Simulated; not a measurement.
Consider Ti$_{2}$Cd.

The calculation's input:

```
crystal:
  lattice:
    - [-1.4325, 1.4325, 6.71]
    - [1.4325, -1.4325, 6.71]
    - [1.4325, 1.4325, -6.71]
  atoms:
    - { symbol: Ti, position: [0.324, 0.324, 0.0] }
    - { symbol: Ti, position: [0.676, 0.676, 0.0] }
    - { symbol: Cd, position: [0.0, 0.0, 0.0] }
basis:
  ecutwfc: 420
kpoints:
  mp_grid: { grid: [20, 20, 20] }
hamiltonian:
  xc: pbe
scf:
  occupations: { method: gaussian, width: 0.1 }
output:
  forces: true
  stress: true
  eigenvalues: true
  write_density: true
  write_potential: true
  elf: true
  volumetric_format: npy
relax:
  adjacent_minimum: "off"
  f_tol: 0.01
  max_steps: 40
```

Launched as:

```sh
dft run input.yaml --threads 1 --pin off --max-ram 2560MiB --backend cpu --events-out ev --progress --plain --runs-dir out
```

Below, planes, directions and counts refer to the conventional cell (a = 2.87 Å, b = 2.87 Å, c = 13.42 Å, α = 90.00°, β = 90.00°, γ = 90.00°).

The fields are those of the relaxed geometry.

Space group I4/mmm; computed without spin polarisation.

These are results of DFT PBE, scalar-relativistic, plane waves, PAW, not measurements.

Q: What can the converged valence pseudo-density and electron localisation function tell about the bonding?

A: Cd–Cd (2.87 Å): the density is about 0.23 e/Å³ at the midpoint; the ELF is about 0.20 at the midpoint; no shared electron pair shows on this line.
Ti–Ti (2.87 Å): ρ is about 0.19 e/Å³ halfway; the ELF is about 0.25 at the midpoint: no localised pair shows between them.
The ELF has a maximum of about 0.80 in the space between the atoms, 1.7 Å from four Ti atoms, on no atom or two-centre bond.

Q: Metal or insulator at this level of theory?

A: It is gapless in this calculation (a metal or semimetal).

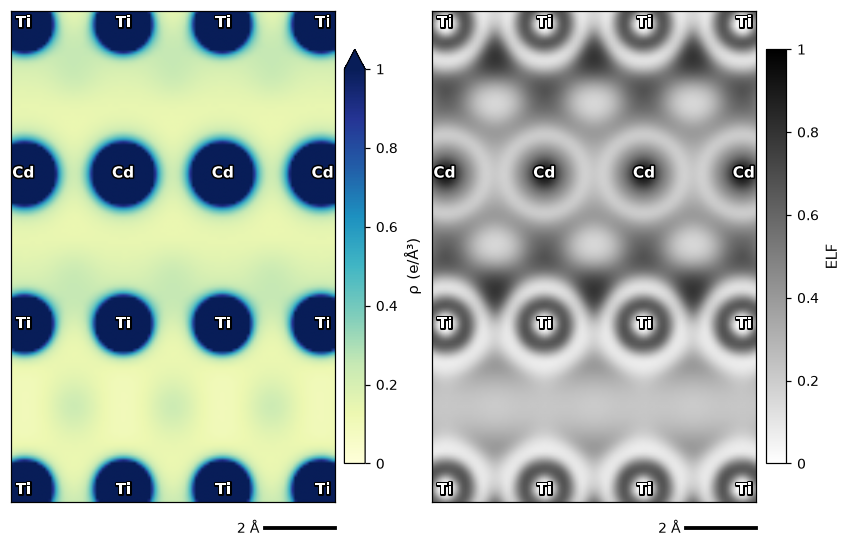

Computed valence pseudo-density and electron localisation function on the (100) plane of the conventional cell, in this order. 

In a PAW calculation such maps are meaningful between the atoms, not at the nuclei.

Cost: the PBE relaxation behind this (3 atoms in its input) took 1.7 min on one thread of Intel Xeon 6975P-C (Granite Rapids). The host was shared, so the time is rough. The program was a development build.
